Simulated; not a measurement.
**Molecular dynamics of MoH2O4**

MoH2O4, SMILES [O]=[Mo](=[O])([OH])[OH], computed with RKS revPBE-d3bj/def2-SVP.

The geometry comes from this level: PBE0-D4/def2-TZVP.

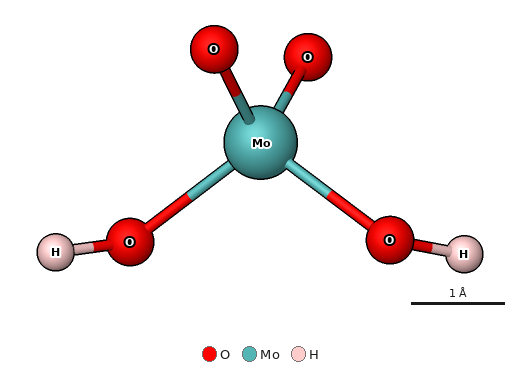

*The input geometry (ball-and-stick view, seen at a tilt). Sticks mark near contacts.*

## The input
```yaml
crystal:
  periodic: [false, false, false]
  atoms:
    - {symbol: O, position_ang: [-0.418637, -1.874271, -0.110034]}
    - {symbol: Mo, position_ang: [0.098953, -0.310194, 0.194938]}
    - {symbol: O, position_ang: [1.086020, -0.310168, 1.548803]}
    - {symbol: O, position_ang: [-1.370679, 0.797750, 0.522529]}
    - {symbol: O, position_ang: [1.050229, 0.308637, -1.290588]}
    - {symbol: H, position_ang: [-2.274681, 0.549738, 0.311996]}
    - {symbol: H, position_ang: [1.889993, 0.770510, -1.223344]}
basis:
  gaussian: {orbitals: def2-SVP}
hamiltonian: {xc: {name: revPBE}, dispersion: d3bj}
md: {timestep: 0.5 fs, n_steps: 30, ensemble: nvt_nose_hoover, temperature: 500, initial_velocities: maxwell_boltzmann, seed: 558}
```

Run on 4 threads of Arm Neoverse V1, 23 GiB of memory available, shared host.

Command:
```bash
dft run in.yaml --threads 4 --pin off --events-out ev --progress --plain --max-ram 10444MiB
```

## The program's output
```
Functional definition: revPBE
  name "revPBE"
  cite "Zhang & Yang, Phys. Rev. Lett. 80, 890 (1998) doi:10.1103/PhysRevLett.80.890"
  cite "Perdew, Burke & Ernzerhof, Phys. Rev. Lett. 77, 3865 (1996) doi:10.1103/PhysRevLett.77.3865"
  parameter kappa = 1.245
  parameter beta = 0.06672455060314922
  exchange = pbe_x(kappa = kappa, mu = beta*pi^2/3)
  correlation = pbe_c(beta = beta)
991 factors; their error is unknown
mean field evaluation 1: about -10051.9499 eV, gradient 1.1e2 eV
mean field evaluation 2: about -9798.2393 eV, gradient 3.3e2 eV
mean field evaluation 4: about -10071.9501 eV, gradient 3.4e1 eV
mean field evaluation 8: about -10074.1980 eV, gradient 6.4e-1 eV
mean field evaluation 16: about -10074.1726 eV, gradient 3.5e-3 eV
mean field -10074.17262073 eV, -370.2190152923 hartree, gradient 5.1e-5 eV, S^2 0.000000; 0 other end points of the search recorded, 0 dependent functions left out
the calculation of the forces begins
reference -10074.17270928 eV, -370.2190185463 hartree; 24, 24 occupied and 73, 73 virtual orbitals, 991 factors
md step     0: t =     0.00 fs  T =   500.0 K  F+E_penalty+E_count = -10074.52375298 eV  E_kin = 0.323150 eV  conserved = -10074.20060299 eV  (30 SCF iters)
these checks for a lower state are left out or cut short: starts, cluster_reference, orbital_swaps, neighbouring_geometries, increment
991 factors; their error is unknown
mean field -10074.17869240 eV, -370.2192384223 hartree, gradient 6.7e-6 eV, S^2 0.000000; 0 other end points of the search recorded, 0 dependent functions left out
the calculation of the forces begins
reference -10074.17878094 eV, -370.2192416758 hartree; 24, 24 occupied and 73, 73 virtual orbitals, 991 factors
md step     1: t =     0.50 fs  T =   509.0 K  F+E_penalty+E_count = -10074.52977119 eV  E_kin = 0.328953 eV  conserved = -10074.20081802 eV  (33 SCF iters, 9 dispersion substeps)
[... from here on the SCF iterations and repeated set-up lines of each step are left out, up to the last step ...]
md step     2: t =     1.00 fs  T =   516.4 K  F+E_penalty+E_count = -10074.53475716 eV  E_kin = 0.333726 eV  conserved = -10074.20103071 eV  (34 SCF iters, 9 dispersion substeps)
md step     3: t =     1.50 fs  T =   517.7 K  F+E_penalty+E_count = -10074.53569516 eV  E_kin = 0.334561 eV  conserved = -10074.20113306 eV  (34 SCF iters, 9 dispersion substeps)
md step     4: t =     2.00 fs  T =   510.9 K  F+E_penalty+E_count = -10074.53126228 eV  E_kin = 0.330171 eV  conserved = -10074.20108858 eV  (34 SCF iters, 9 dispersion substeps)
md step     5: t =     2.50 fs  T =   497.4 K  F+E_penalty+E_count = -10074.52238241 eV  E_kin = 0.321443 eV  conserved = -10074.20093462 eV  (34 SCF iters, 9 dispersion substeps)
md step     6: t =     3.00 fs  T =   481.0 K  F+E_penalty+E_count = -10074.51165502 eV  E_kin = 0.310901 eV  conserved = -10074.20074810 eV  (34 SCF iters, 9 dispersion substeps)
md step     7: t =     3.50 fs  T =   466.6 K  F+E_penalty+E_count = -10074.50215277 eV  E_kin = 0.301539 eV  conserved = -10074.20060675 eV  (34 SCF iters, 9 dispersion substeps)
md step     8: t =     4.00 fs  T =   457.4 K  F+E_penalty+E_count = -10074.49618533 eV  E_kin = 0.295615 eV  conserved = -10074.20056391 eV  (34 SCF iters, 9 dispersion substeps)
md step     9: t =     4.50 fs  T =   454.6 K  F+E_penalty+E_count = -10074.49444756 eV  E_kin = 0.293806 eV  conserved = -10074.20063583 eV  (34 SCF iters, 9 dispersion substeps)
md step    10: t =     5.00 fs  T =   456.4 K  F+E_penalty+E_count = -10074.49576058 eV  E_kin = 0.294959 eV  conserved = -10074.20079896 eV  (34 SCF iters, 9 dispersion substeps)
md step    11: t =     5.50 fs  T =   458.7 K  F+E_penalty+E_count = -10074.49745824 eV  E_kin = 0.296465 eV  conserved = -10074.20099420 eV  (35 SCF iters, 9 dispersion substeps)
md step    12: t =     6.00 fs  T =   456.8 K  F+E_penalty+E_count = -10074.49634887 eV  E_kin = 0.295216 eV  conserved = -10074.20113958 eV  (35 SCF iters, 9 dispersion substeps)
md step    13: t =     6.50 fs  T =   447.0 K  F+E_penalty+E_count = -10074.49001799 eV  E_kin = 0.288871 eV  conserved = -10074.20115993 eV  (35 SCF iters, 9 dispersion substeps)
md step    14: t =     7.00 fs  T =   428.6 K  F+E_penalty+E_count = -10074.47800022 eV  E_kin = 0.276993 eV  conserved = -10074.20102739 eV  (35 SCF iters, 9 dispersion substeps)
md step    15: t =     7.50 fs  T =   404.5 K  F+E_penalty+E_count = -10074.46219550 eV  E_kin = 0.261433 eV  conserved = -10074.20079220 eV  (35 SCF iters, 9 dispersion substeps)
md step    16: t =     8.00 fs  T =   379.9 K  F+E_penalty+E_count = -10074.44608706 eV  E_kin = 0.245556 eV  conserved = -10074.20057156 eV  (35 SCF iters, 9 dispersion substeps)
md step    17: t =     8.50 fs  T =   359.8 K  F+E_penalty+E_count = -10074.43297064 eV  E_kin = 0.232541 eV  conserved = -10074.20048333 eV  (31 SCF iters, 9 dispersion substeps)
md step    18: t =     9.00 fs  T =   346.1 K  F+E_penalty+E_count = -10074.42418600 eV  E_kin = 0.223688 eV  conserved = -10074.20056797 eV  (35 SCF iters, 9 dispersion substeps)
md step    19: t =     9.50 fs  T =   337.0 K  F+E_penalty+E_count = -10074.41850398 eV  E_kin = 0.217832 eV  conserved = -10074.20076058 eV  (35 SCF iters, 9 dispersion substeps)
md step    20: t =    10.00 fs  T =   328.4 K  F+E_penalty+E_count = -10074.41306392 eV  E_kin = 0.212233 eV  conserved = -10074.20094163 eV  (35 SCF iters, 9 dispersion substeps)
md step    21: t =    10.50 fs  T =   316.1 K  F+E_penalty+E_count = -10074.40515799 eV  E_kin = 0.204279 eV  conserved = -10074.20101432 eV  (35 SCF iters, 9 dispersion substeps)
md step    22: t =    11.00 fs  T =   298.5 K  F+E_penalty+E_count = -10074.39371187 eV  E_kin = 0.192923 eV  conserved = -10074.20095155 eV  (35 SCF iters, 9 dispersion substeps)
md step    23: t =    11.50 fs  T =   277.2 K  F+E_penalty+E_count = -10074.37972709 eV  E_kin = 0.179126 eV  conserved = -10074.20079330 eV  (35 SCF iters, 9 dispersion substeps)
md step    24: t =    12.00 fs  T =   255.8 K  F+E_penalty+E_count = -10074.36569125 eV  E_kin = 0.165301 eV  conserved = -10074.20061308 eV  (35 SCF iters, 9 dispersion substeps)
md step    25: t =    12.50 fs  T =   238.6 K  F+E_penalty+E_count = -10074.35444291 eV  E_kin = 0.154216 eV  conserved = -10074.20048247 eV  (35 SCF iters, 9 dispersion substeps)
md step    26: t =    13.00 fs  T =   228.8 K  F+E_penalty+E_count = -10074.34803978 eV  E_kin = 0.147882 eV  conserved = -10074.20044854 eV  (35 SCF iters, 9 dispersion substeps)
md step    27: t =    13.50 fs  T =   227.2 K  F+E_penalty+E_count = -10074.34700878 eV  E_kin = 0.146815 eV  conserved = -10074.20052245 eV  (35 SCF iters, 9 dispersion substeps)
md step    28: t =    14.00 fs  T =   231.9 K  F+E_penalty+E_count = -10074.35016768 eV  E_kin = 0.149861 eV  conserved = -10074.20067780 eV  (35 SCF iters, 9 dispersion substeps)
md step    29: t =    14.50 fs  T =   239.2 K  F+E_penalty+E_count = -10074.35505803 eV  E_kin = 0.154622 eV  conserved = -10074.20085412 eV  (35 SCF iters, 9 dispersion substeps)
these checks for a lower state are left out or cut short: starts, cluster_reference, orbital_swaps, neighbouring_geometries, increment
991 factors; their error is unknown
mean field -10074.01230383 eV, -370.2131237551 hartree, gradient 8.1e-6 eV, S^2 0.000000; 0 other end points of the search recorded, 0 dependent functions left out
the calculation of the forces begins
reference -10074.01239227 eV, -370.2131270052 hartree; 24, 24 occupied and 73, 73 virtual orbitals, 991 factors
991 factors; their error is unknown
mean field evaluation 256: about -9721.7185 eV, gradient 3.4e2 eV
mean field -10074.01230383 eV, -370.2131237551 hartree, gradient 1.2e-5 eV, S^2 0.000000; 1 other end points of the search recorded, 0 dependent functions left out
the calculation of the forces begins
reference -10074.01239227 eV, -370.2131270052 hartree; 24, 24 occupied and 73, 73 virtual orbitals, 991 factors
md step    30: t =    15.00 fs  T =   245.1 K  F+E_penalty+E_count = -10074.35890486 eV  E_kin = 0.158402 eV  conserved = -10074.20097495 eV  (34 SCF iters, 9 dispersion substeps)
```

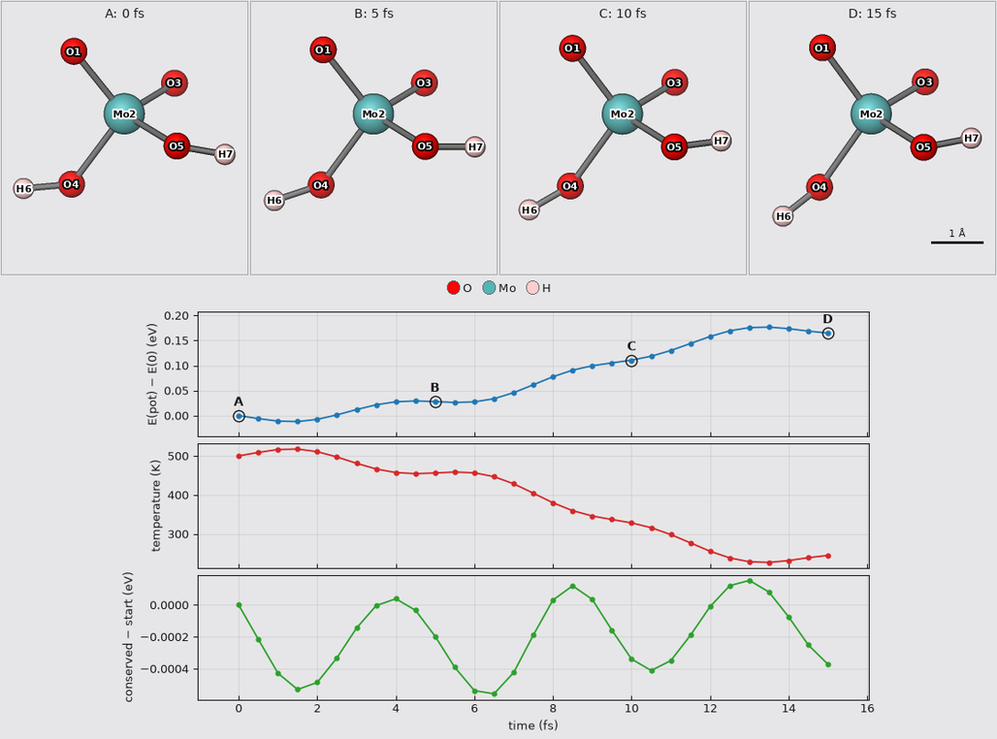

*Frames of the molecular dynamics (ball-and-stick, seen at a tilt) above the curves, on which the letters mark them.*

The trajectory kept here has 31 frames over 15 fs. The temperature starts at 500 K, ranges from 227 to 518 K and averages 295 K over the second half. The potential energy ends 0.165 eV above its first value. The conserved quantity stays within 0.00071 eV. After an unweighted best fit of the last frame on the first, the root-mean-square displacement is 0.21 Å.

```
Total energy: -10074.35899330 eV, -370.2258643582 hartree
Atom 0 at    -0.363681    -1.952764    -0.157104 Å, force     0.274516     1.678284     0.465157 eV/Å
Atom 1 at     0.084286    -0.310655     0.208881 Å, force    -0.078237    -1.541138     0.219790 eV/Å
Atom 2 at     1.154885    -0.309721     1.566387 Å, force    -0.875511     0.029809    -1.006837 eV/Å
Atom 3 at    -1.383363     0.841304     0.502138 Å, force     0.303524     0.015669     0.192937 eV/Å
Atom 4 at     1.020195     0.328981    -1.322387 Å, force     0.563608    -0.077526     0.745389 eV/Å
Atom 5 at    -2.205059     1.073417     0.033715 Å, force     0.014770    -0.271134    -0.044428 eV/Å
Atom 6 at     1.929271     0.515266    -0.975863 Å, force    -0.202670     0.166038    -0.572009 eV/Å
Dipole moment:    -0.172048     0.534284    -0.271365 e Å
```

## Trajectory as extended XYZ (Å, eV, eV/Å), 14 of the 31 frames kept, from step=0 to step=30
```
7
Properties=species:S:1:pos:R:3:forces:R:3 step=0 time_fs=0.0 energy=-10074.52375 temperature=500.0
O    -0.4186   -1.8743   -0.1100   -0.4781  -1.4694  -0.2761
Mo    0.0990   -0.3102    0.1949   -0.2432   0.8097  -0.5427
O     1.0860   -0.3102    1.5488    0.9229  -0.0123   1.2695
O    -1.3707    0.7977    0.5225    0.1210   0.6134   0.3067
O     1.0502    0.3086   -1.2906   -0.2657  -0.1311  -0.6304
H    -2.2747    0.5497    0.3120   -0.7163  -0.1806  -0.1663
H     1.8900    0.7705   -1.2233    0.6594   0.3703   0.0392
7
Properties=species:S:1:pos:R:3:forces:R:3 step=2 time_fs=1.0 energy=-10074.53476 temperature=516.4
O    -0.4149   -1.8801   -0.1135   -0.3926  -1.1913  -0.2212
Mo    0.0986   -0.3097    0.1962   -0.4884   0.4672  -0.6315
O     1.0881   -0.3103    1.5466    0.9724   0.0013   1.3260
O    -1.3691    0.7990    0.5206   -0.3945   0.5132   0.2098
O     1.0451    0.3088   -1.2919    0.1590   0.0983  -0.6045
H    -2.2897    0.5926    0.2901   -0.1663  -0.0722  -0.0529
H     1.9008    0.7512   -1.1859    0.3104   0.1836  -0.0257
7
Properties=species:S:1:pos:R:3:forces:R:3 step=5 time_fs=2.5 energy=-10074.52238 temperature=497.4
O    -0.4096   -1.8902   -0.1189   -0.2502  -0.7116  -0.1241
Mo    0.0980   -0.3088    0.1981   -0.7943  -0.0779  -0.7075
O     1.0923   -0.3105    1.5447    0.9761   0.0212   1.3164
O    -1.3672    0.8013    0.5180   -1.2953   0.4131  -0.0117
O     1.0378    0.3091   -1.2944    1.0609   0.5200  -0.4371
H    -2.3131    0.6559    0.2569    0.7996   0.0226   0.1912
H     1.9209    0.7246   -1.1307   -0.4969  -0.1874  -0.2271
7
Properties=species:S:1:pos:R:3:forces:R:3 step=7 time_fs=3.5 energy=-10074.50215 temperature=466.6
O    -0.4063   -1.8975   -0.1225   -0.1513  -0.3662  -0.0516
Mo    0.0975   -0.3082    0.1992   -0.9481  -0.4344  -0.7184
O     1.0958   -0.3106    1.5445    0.9273   0.0330   1.2418
O    -1.3669    0.8032    0.5162   -1.5553   0.4222  -0.0992
O     1.0336    0.3097   -1.2965    1.4481   0.6619  -0.2889
H    -2.3205    0.6982    0.2367    1.1154  -0.0096   0.2883
H     1.9294    0.7052   -1.0963   -0.8361  -0.3070  -0.3719
7
Properties=species:S:1:pos:R:3:forces:R:3 step=9 time_fs=4.5 energy=-10074.49445 temperature=454.6
O    -0.4031   -1.9050   -0.1263   -0.0534  -0.0142   0.0244
Mo    0.0969   -0.3077    0.2003   -1.0614  -0.7677  -0.6975
O     1.0999   -0.3107    1.5450    0.8383   0.0433   1.1137
O    -1.3675    0.8054    0.5144   -1.4072   0.4560  -0.0854
O     1.0303    0.3107   -1.2987    1.5107   0.6450  -0.1668
H    -2.3174    0.7404    0.2191    1.0349  -0.0850   0.2778
H     1.9302    0.6830   -1.0655   -0.8618  -0.2774  -0.4663
7
Properties=species:S:1:pos:R:3:forces:R:3 step=12 time_fs=6.0 energy=-10074.49635 temperature=456.8
O    -0.3984   -1.9162   -0.1318    0.0837   0.4970   0.1391
Mo    0.0958   -0.3070    0.2018   -1.1593  -1.2026  -0.6117
O     1.1069   -0.3108    1.5470    0.6402   0.0553   0.8365
O    -1.3698    0.8091    0.5117   -0.4914   0.4578   0.1505
O     1.0270    0.3129   -1.3022    0.9969   0.3770  -0.1074
H    -2.2960    0.8020    0.1973    0.2396  -0.1778   0.0366
H     1.9170    0.6452   -1.0275   -0.3097  -0.0068  -0.4435
7
Properties=species:S:1:pos:R:3:forces:R:3 step=14 time_fs=7.0 energy=-10074.47800 temperature=428.6
O    -0.3951   -1.9233   -0.1354    0.1630   0.8071   0.2110
Mo    0.0949   -0.3068    0.2027   -1.1765  -1.4405  -0.5254
O     1.1121   -0.3109    1.5489    0.4764   0.0612   0.6123
O    -1.3719    0.8120    0.5099    0.2983   0.3877   0.3903
O     1.0256    0.3146   -1.3046    0.4093   0.1290  -0.1520
H    -2.2777    0.8411    0.1836   -0.4636  -0.1777  -0.2104
H     1.9038    0.6196   -1.0076    0.2929   0.2333  -0.3259
7
Properties=species:S:1:pos:R:3:forces:R:3 step=16 time_fs=8.0 energy=-10074.44609 temperature=379.9
O    -0.3918   -1.9299   -0.1389    0.2289   1.0789   0.2757
Mo    0.0939   -0.3066    0.2035   -1.1515  -1.6332  -0.4243
O     1.1176   -0.3109    1.5513    0.2978   0.0652   0.3738
O    -1.3737    0.8150    0.5084    0.8011   0.2852   0.5553
O     1.0244    0.3165   -1.3072   -0.0906  -0.0636  -0.1938
H    -2.2636    0.8784    0.1679   -0.8828  -0.1435  -0.3814
H     1.8932    0.5961   -0.9907    0.7972   0.4110  -0.2052
7
Properties=species:S:1:pos:R:3:forces:R:3 step=18 time_fs=9.0 energy=-10074.42419 temperature=346.1
O    -0.3884   -1.9360   -0.1422    0.2789   1.3045   0.3309
Mo    0.0928   -0.3066    0.2043   -1.0813  -1.7781  -0.3167
O     1.1232   -0.3108    1.5538    0.1128   0.0673   0.1343
O    -1.3751    0.8183    0.5072    0.7382   0.2208   0.5212
O     1.0232    0.3183   -1.3098   -0.2333  -0.1253  -0.1315
H    -2.2576    0.9144    0.1487   -0.7449  -0.1402  -0.3501
H     1.8901    0.5765   -0.9759    0.9297   0.4510  -0.1881
7
Properties=species:S:1:pos:R:3:forces:R:3 step=21 time_fs=10.5 energy=-10074.40516 temperature=316.1
O    -0.3829   -1.9435   -0.1468    0.3233   1.5508   0.3946
Mo    0.0909   -0.3070    0.2055   -0.8959  -1.8991  -0.1576
O     1.1318   -0.3107    1.5578   -0.1637   0.0665  -0.2073
O    -1.3765    0.8234    0.5059   -0.0855   0.2719   0.1544
O     1.0212    0.3209   -1.3138    0.2755  -0.0110   0.2175
H    -2.2599    0.9656    0.1143    0.1730  -0.2708   0.0181
H     1.9008    0.5548   -0.9575    0.3732   0.2916  -0.4198
7
Properties=species:S:1:pos:R:3:forces:R:3 step=23 time_fs=11.5 energy=-10074.37973 temperature=277.2
O    -0.3789   -1.9473   -0.1495    0.3343   1.6561   0.4252
Mo    0.0895   -0.3075    0.2062   -0.7325  -1.9121  -0.0582
O     1.1375   -0.3105    1.5603   -0.3419   0.0628  -0.4177
O    -1.3774    0.8271    0.5052   -0.5830   0.3431  -0.1010
O     1.0200    0.3226   -1.3164    0.7587   0.0854   0.5040
H    -2.2608    0.9967    0.0911    0.7255  -0.3933   0.2747
H     1.9133    0.5441   -0.9500   -0.1611   0.1579  -0.6270
7
Properties=species:S:1:pos:R:3:forces:R:3 step=25 time_fs=12.5 energy=-10074.35444 temperature=238.6
O    -0.3748   -1.9502   -0.1520    0.3320   1.7170   0.4472
Mo    0.0881   -0.3082    0.2070   -0.5518  -1.8706   0.0342
O     1.1429   -0.3103    1.5626   -0.5116   0.0566  -0.6119
O    -1.3786    0.8309    0.5045   -0.7605   0.3672  -0.2333
O     1.0193    0.3243   -1.3187    1.0717   0.1255   0.7204
H    -2.2549    1.0241    0.0704    0.9556  -0.4720   0.4048
H     1.9244    0.5349   -0.9484   -0.5354   0.0764  -0.7614
7
Properties=species:S:1:pos:R:3:forces:R:3 step=28 time_fs=14.0 energy=-10074.35017 temperature=231.9
O    -0.3683   -1.9525   -0.1553    0.3062   1.7273   0.4646
Mo    0.0858   -0.3095    0.2081   -0.2692  -1.7099   0.1555
O     1.1504   -0.3100    1.5652   -0.7427   0.0423  -0.8674
O    -1.3813    0.8370    0.5031   -0.3316   0.2279  -0.1019
O     1.0194    0.3271   -1.3213    0.9903   0.0492   0.8218
H    -2.2296    1.0568    0.0464    0.6033  -0.4225   0.2618
H     1.9313    0.5225   -0.9596   -0.5563   0.0858  -0.7346
7
Properties=species:S:1:pos:R:3:forces:R:3 step=30 time_fs=15.0 energy=-10074.35890 temperature=245.1
O    -0.3637   -1.9528   -0.1571    0.2745   1.6783   0.4652
Mo    0.0843   -0.3107    0.2089   -0.0782  -1.5411   0.2198
O     1.1549   -0.3097    1.5664   -0.8755   0.0298  -1.0068
O    -1.3834    0.8413    0.5021    0.3035   0.0157   0.1929
O     1.0202    0.3290   -1.3224    0.5636  -0.0775   0.7454
H    -2.2051    1.0734    0.0337    0.0148  -0.2711  -0.0444
H     1.9293    0.5153   -0.9759   -0.2027   0.1660  -0.5720
```

## Key numbers

| quantity | value |
| --- | --- |
| outcome | finished |
| mean temperature over the second half | 295 K |
| trajectory | 30 steps, 15 fs |
| ensemble | nvt_nose_hoover |
| temperature in the input | 500 K |
| time step | 0.5 fs |
| potential energy (last step) | −10074.3590 eV |
| mean-field energy (last step) | −10074.0124 eV |
| dispersion energy (last step) | −0.3466 eV |
| SCF solution under orbital rotations (last step) | stable |
| largest force (length of the vector) (last step) | 1.763 eV/Å |
| dipole moment (last step) | 2.99 D |
| wall time | 33 s (CPU time 2.1 min) |
| peak memory | 0.38 GiB |

So short a trajectory is not equilibrated. The temperature stays far from the 500 K of the thermostat over the second half: the run isn't equilibrated.
